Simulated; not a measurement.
**BH3 (singlet): wave-function methods side by side at scale of all distances = 1.283, cc-pVDZ**

How much of the correlation energy of BH3 (singlet) does each wave-function method recover here?

Computed with an electronic-structure code, Gaussian basis. Level: cc-pVDZ, core rule «outside noble gas», up to 1 orbitals frozen.

Plan: UHF; CCSD(T) on RHF; BCCD(T) on RHF; CISD; CCSDT(Q) on RHF; CCSDTQ on RHF; CASSCF and MRCISD+Q, 2 electrons in 2 orbitals; CASSCF and NEVPT2, 2 electrons in 2 orbitals; CASSCF and MRCISD+Q, 6 electrons in 7 orbitals; CASSCF and MRCISD+Q(relaxed), 6 electrons in 7 orbitals; CASSCF and NEVPT2, 6 electrons in 7 orbitals; Full CI.

14 further runs of the same task are left out: 4 for a known fault of the program, 8 that didn't finish, 2 set aside as unsound or not needed.

### 1 What is computed

The geometry derives from a PBE0/def2-TZVP stationary point (not a proven minimum). All distances are scaled together.

4 atoms, charge 0, spin multiplicity 1.

Atoms are counted from 1 here; the program's logs count them from 0.

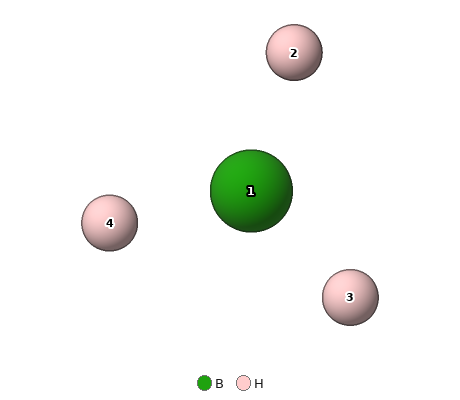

The geometry (boron green, hydrogen pink); atoms are numbered from 1 in the order of the file.

In the tables R marks a restricted determinant and U an unrestricted one; 'valence' is the active space of 6 electrons in 7 orbitals; 'pair' is the active space of 2 electrons in 2 orbitals; energies count from the table's Hartree-Fock row.

### 2 UHF

in.yaml

```yaml
crystal:
  periodic: [false, false, false]
  atoms:
    - {symbol: B, position_ang: [0.000000, 0.000000, 0.000000]}
    - {symbol: H, position_ang: [1.531102, 0.018675, -0.000331]}
    - {symbol: H, position_ang: [-0.781725, 1.316631, -0.003640]}
    - {symbol: H, position_ang: [-0.749378, -1.335306, 0.003971]}
basis:
  gaussian: {orbitals: cc-pVDZ}
magnetization: {spin_polarized: true, initial_magnetization: 0}
hamiltonian: {xc: hf}
output: {orbitals: {seedname: orbitals}}
```

Run with:

```sh
> dft run in.yaml --threads 1 --pin off --events-out ev --progress --plain --max-ram 2393MiB
```

Output:

```text
Functional definition: HF
  name "HF"
  cite "Fock, Z. Phys. 61, 126 (1930) doi:10.1007/BF01340294"
  parent pbe
  exchange = exact_x
  correlation = 0
265 factors; integrals over basis functions are off by at most 1.4e-3 eV
mean field evaluation 1: about -714.8548 eV, gradient 6.7e0 eV
mean field evaluation 2: about -714.8542 eV, gradient 6.7e0 eV
mean field evaluation 4: about -715.4306 eV, gradient 5.3e-1 eV
mean field evaluation 8: about -715.4348 eV, gradient 1.3e-5 eV
mean field -715.43479582 eV, -26.2917438072 hartree, gradient 1.3e-5 eV, S^2 0.000000; 0 other end points of the search recorded, 0 dependent functions left out
reference -715.43479582 eV, -26.2917438072 hartree; 4, 4 occupied and 25, 25 virtual orbitals, 265 factors
Total energy: -715.43479582 eV, -26.2917438072 hartree
```

Wall time 0.09 s (1 thread of Arm Neoverse V2, shared host).

From the report: ⟨S²⟩ of the determinant 0.000 (pure singlet: 0.00).

The unrestricted search falls back on the restricted solution.

### 3 CCSD(T) on RHF

in.yaml: that of step 2 with these lines changed.

```diff
@@ -9,4 +9,3 @@
   gaussian: {orbitals: cc-pVDZ}
-magnetization: {spin_polarized: true, initial_magnetization: 0}
-hamiltonian: {xc: hf}
-output: {orbitals: {seedname: orbitals}}
+magnetization: {spin_polarized: false}
+correlation: {method: ccsd_t, electrons: outside_noble_gas}
```

Same command.

Output (excerpt; [...] marks lines left out):

```text
Functional definition: HF
  name "HF"
  cite "Fock, Z. Phys. 61, 126 (1930) doi:10.1007/BF01340294"
  parent pbe
[...]
265 factors; integrals over basis functions are off by at most 1.4e-3 eV
[...]
mean field -715.43479582 eV, -26.2917438072 hartree, gradient 5.7e-6 eV, S^2 0.000000; 0 other end points of the search recorded, 0 dependent functions left out
1 core orbitals not correlated: weight in the atoms' cores, before any rotation towards them, 1.000 or more for the frozen orbitals, at most 0.000 for the correlated occupied ones
reference -715.43479582 eV, -26.2917438072 hartree; 3, 3 occupied and 25, 25 virtual orbitals, 265 factors
second order -2.69245966 eV of doubles, -0.00000000 eV of singles
cycle   1  -3.23210805 eV  change   -5.4e-1 eV  update   5.9e-2
[...]
cycle   8  -3.47882107 eV  change    2.6e-6 eV  update   4.1e-6
perturbative correction -0.07280690 eV, -0.0026756044 hartree
Total energy: -718.98642379 eV, -26.4222637277 hartree
```

It took 0.15 s on 1 thread of Arm Neoverse V2, shared host.

From the report: correlation -3.5516 eV; T1 0.010; largest double amplitude 0.06.

### 4 BCCD(T) on RHF

in.yaml: that of step 3 with these lines changed.

```diff
@@ -10,2 +10,2 @@
 magnetization: {spin_polarized: false}
-correlation: {method: ccsd_t, electrons: outside_noble_gas}
+correlation: {method: bccd_t, electrons: outside_noble_gas}
```

Same command.

Output (excerpt; [...] marks lines left out):

```text
Functional definition: HF
  name "HF"
  cite "Fock, Z. Phys. 61, 126 (1930) doi:10.1007/BF01340294"
  parent pbe
[...]
265 factors; integrals over basis functions are off by at most 1.4e-3 eV
[...]
mean field -715.43479582 eV, -26.2917438072 hartree, gradient 5.7e-6 eV, S^2 0.000000; 0 other end points of the search recorded, 0 dependent functions left out
1 core orbitals not correlated: weight in the atoms' cores, before any rotation towards them, 1.000 or more for the frozen orbitals, at most 0.000 for the correlated occupied ones
reference -715.43479582 eV, -26.2917438072 hartree; 3, 3 occupied and 25, 25 virtual orbitals, 265 factors
second order -2.69245966 eV of doubles, -0.00000000 eV of singles
cycle   1  -3.23724677 eV  change   -5.4e-1 eV  update   5.9e-2
[...]
cycle   8  -3.47526987 eV  change    3.7e-6 eV  update   4.0e-6
perturbative correction -0.07633433 eV, -0.0028052349 hartree
Total energy: -718.98640002 eV, -26.4222628543 hartree
```

Run time: 0.18 s. Hardware: 1 thread of Arm Neoverse V2, shared host.

From the report: correlation -3.5516 eV; largest double amplitude 0.05.

### 5 CISD

in.yaml: that of step 4 with these lines changed.

```diff
@@ -9,3 +9,2 @@
   gaussian: {orbitals: cc-pVDZ}
-magnetization: {spin_polarized: false}
-correlation: {method: bccd_t, electrons: outside_noble_gas}
+correlation: {active_space: {ras: {orbitals: [3, 0, 25], electrons: 6, max_holes: 2, max_particles: 2}, fixed_orbitals: true}}
```

The command is unchanged.

Output:

```text
Functional definition: HF
  name "HF"
  cite "Fock, Z. Phys. 61, 126 (1930) doi:10.1007/BF01340294"
  parent pbe
  exchange = exact_x
  correlation = 0
265 factors; integrals over basis functions are off by at most 1.4e-3 eV
mean field evaluation 1: about -714.8548 eV, gradient 9.5e0 eV
mean field evaluation 2: about -714.8542 eV, gradient 9.5e0 eV
mean field evaluation 4: about -715.4306 eV, gradient 7.5e-1 eV
mean field evaluation 8: about -715.4348 eV, gradient 1.0e-6 eV
mean field -715.43479582 eV, -26.2917438072 hartree, gradient 5.7e-6 eV, S^2 0.000000; 0 other end points of the search recorded, 0 dependent functions left out
reference -715.43479582 eV, -26.2917438072 hartree; 4, 4 occupied and 25, 25 virtual orbitals, 265 factors
state -718.76395807 eV, -26.4140882634 hartree
Total energy: -718.76395807 eV, -26.4140882634 hartree
```

Run time: 0.42 s. Hardware: 1 thread of Arm Neoverse V2, shared host.

From the report: 2,272 determinants.

### 6 CCSDT(Q) on RHF

in.yaml: that of step 5 with these lines changed.

```diff
@@ -9,2 +9,3 @@
   gaussian: {orbitals: cc-pVDZ}
-correlation: {active_space: {ras: {orbitals: [3, 0, 25], electrons: 6, max_holes: 2, max_particles: 2}, fixed_orbitals: true}}
+magnetization: {spin_polarized: false}
+correlation: {method: ccsdt_q, electrons: outside_noble_gas}
```

Same command.

Output (excerpt; [...] marks lines left out):

```text
Functional definition: HF
  name "HF"
  cite "Fock, Z. Phys. 61, 126 (1930) doi:10.1007/BF01340294"
  parent pbe
[...]
524 factors; integrals over basis functions are off by at most 1.5e-7 eV
[...]
mean field -715.43479285 eV, -26.2917436983 hartree, gradient 5.7e-6 eV, S^2 0.000000; 0 other end points of the search recorded, 0 dependent functions left out
1 core orbitals not correlated: weight in the atoms' cores, before any rotation towards them, 1.000 or more for the frozen orbitals, at most 0.000 for the correlated occupied ones
reference -715.43479285 eV, -26.2917436983 hartree; 3, 3 occupied and 25, 25 virtual orbitals, 524 factors
second order -2.69249562 eV of doubles, -0.00000000 eV of singles
cycle   1  -3.23211202 eV  change   -5.4e-1 eV  update   6.4e-2
[...]
cycle  11  -3.57184242 eV  change   -3.7e-7 eV  update   6.9e-7
perturbative correction -0.00155355 eV, -0.0000570919 hartree
Total energy: -719.00818883 eV, -26.4230635781 hartree
```

Run time: 0.51 s. Hardware: 1 thread of Arm Neoverse V2, shared host.

From the report: correlation -3.5734 eV; T1 0.010; largest double amplitude 0.06.

### 7 CCSDTQ on RHF

in.yaml: that of step 6 with these lines changed.

```diff
@@ -10,2 +10,2 @@
 magnetization: {spin_polarized: false}
-correlation: {method: ccsdt_q, electrons: outside_noble_gas}
+correlation: {method: ccsdtq, electrons: outside_noble_gas}
```

The command is unchanged.

Output (excerpt; [...] marks lines left out):

```text
Functional definition: HF
  name "HF"
  cite "Fock, Z. Phys. 61, 126 (1930) doi:10.1007/BF01340294"
  parent pbe
[...]
524 factors; integrals over basis functions are off by at most 1.5e-7 eV
[...]
mean field -715.43479285 eV, -26.2917436983 hartree, gradient 5.7e-6 eV, S^2 0.000000; 0 other end points of the search recorded, 0 dependent functions left out
1 core orbitals not correlated: weight in the atoms' cores, before any rotation towards them, 1.000 or more for the frozen orbitals, at most 0.000 for the correlated occupied ones
reference -715.43479285 eV, -26.2917436983 hartree; 3, 3 occupied and 25, 25 virtual orbitals, 524 factors
second order -2.69249562 eV of doubles, -0.00000000 eV of singles
cycle   1  -3.23211202 eV  change   -5.4e-1 eV  update   6.4e-2
[...]
cycle  13  -3.57385358 eV  change   -1.1e-7 eV  update   3.5e-7
Total energy: -719.00864643 eV, -26.4230803949 hartree
```

Wall time 6.5 s (1 thread of Arm Neoverse V2, shared host).

From the report: correlation -3.5739 eV; T1 0.010; largest double amplitude 0.06.

### 8 CASSCF and MRCISD+Q, 2 electrons in 2 orbitals

in.yaml: that of step 7 with these lines changed.

```diff
@@ -9,3 +9,2 @@
   gaussian: {orbitals: cc-pVDZ}
-magnetization: {spin_polarized: false}
-correlation: {method: ccsdtq, electrons: outside_noble_gas}
+correlation: {method: fic_mrcisd_q, electrons: outside_noble_gas, active_space: {window: {electrons: 2, orbitals: 2}}}
```

The command is unchanged.

Output (excerpt; [...] marks lines left out):

```text
Functional definition: HF
  name "HF"
  cite "Fock, Z. Phys. 61, 126 (1930) doi:10.1007/BF01340294"
  parent pbe
[...]
265 factors; integrals over basis functions are off by at most 1.4e-3 eV
[...]
mean field -715.43479582 eV, -26.2917438072 hartree, gradient 5.7e-6 eV, S^2 0.000000; 0 other end points of the search recorded, 0 dependent functions left out
reference -715.43479582 eV, -26.2917438072 hartree; 4, 4 occupied and 25, 25 virtual orbitals, 265 factors
state -716.02578988 eV, -26.3134624385 hartree
contracted CI cycle   1: correlation 0.00000000 eV, 0.0000000000 hartree, residual 1.21e1 eV
contracted CI cycle   2: correlation -2.69024757 eV, -0.0988647746 hartree, residual 2.31e0 eV
contracted CI cycle   3: correlation -2.80198439 eV, -0.1029710269 hartree, residual 6.80e-1 eV
contracted CI cycle   4: correlation -2.81150273 eV, -0.1033208195 hartree, residual 1.88e-1 eV
contracted CI cycle   5: correlation -2.81219454 eV, -0.1033462430 hartree, residual 5.73e-2 eV
contracted CI cycle   6: correlation -2.81226055 eV, -0.1033486690 hartree, residual 2.08e-2 eV
contracted CI cycle   7: correlation -2.81227059 eV, -0.1033490381 hartree, residual 7.50e-3 eV
contracted CI cycle   8: correlation -2.81227183 eV, -0.1033490836 hartree, residual 2.63e-3 eV
contracted CI cycle   9: correlation -2.81227196 eV, -0.1033490885 hartree, residual 7.67e-4 eV
state -716.02578988 eV, -26.3134624385 hartree; corrected -719.02915842 eV, -26.4238341966 hartree
Total energy: -719.02915842 eV, -26.4238341966 hartree
```

Run time: 0.27 s. Hardware: 1 thread of Arm Neoverse V2, shared host.

From the report: 4 determinants; active occupations 1.96, 0.04.

### 9 CASSCF and NEVPT2, 2 electrons in 2 orbitals

in.yaml: that of step 8 with these lines changed.

```diff
@@ -9,2 +9,2 @@
   gaussian: {orbitals: cc-pVDZ}
-correlation: {method: fic_mrcisd_q, electrons: outside_noble_gas, active_space: {window: {electrons: 2, orbitals: 2}}}
+correlation: {method: sc_nevpt2, electrons: outside_noble_gas, active_space: {window: {electrons: 2, orbitals: 2}}}
```

Launched as before.

Output:

```text
Functional definition: HF
  name "HF"
  cite "Fock, Z. Phys. 61, 126 (1930) doi:10.1007/BF01340294"
  parent pbe
  exchange = exact_x
  correlation = 0
265 factors; integrals over basis functions are off by at most 1.4e-3 eV
mean field evaluation 1: about -714.8548 eV, gradient 9.5e0 eV
mean field evaluation 2: about -714.8542 eV, gradient 9.5e0 eV
mean field evaluation 4: about -715.4306 eV, gradient 7.5e-1 eV
mean field evaluation 8: about -715.4348 eV, gradient 1.0e-6 eV
mean field -715.43479582 eV, -26.2917438072 hartree, gradient 5.7e-6 eV, S^2 0.000000; 0 other end points of the search recorded, 0 dependent functions left out
reference -715.43479582 eV, -26.2917438072 hartree; 4, 4 occupied and 25, 25 virtual orbitals, 265 factors
state -716.02578988 eV, -26.3134624385 hartree
state -716.02578988 eV, -26.3134624385 hartree; corrected -718.20530339 eV, -26.3935580827 hartree
Total energy: -718.20530339 eV, -26.3935580827 hartree
```

Run time: 0.15 s. Hardware: 1 thread of Arm Neoverse V2, shared host.

From the report: 4 determinants; active occupations 1.96, 0.04.

(Continued in part 2 of 2.)
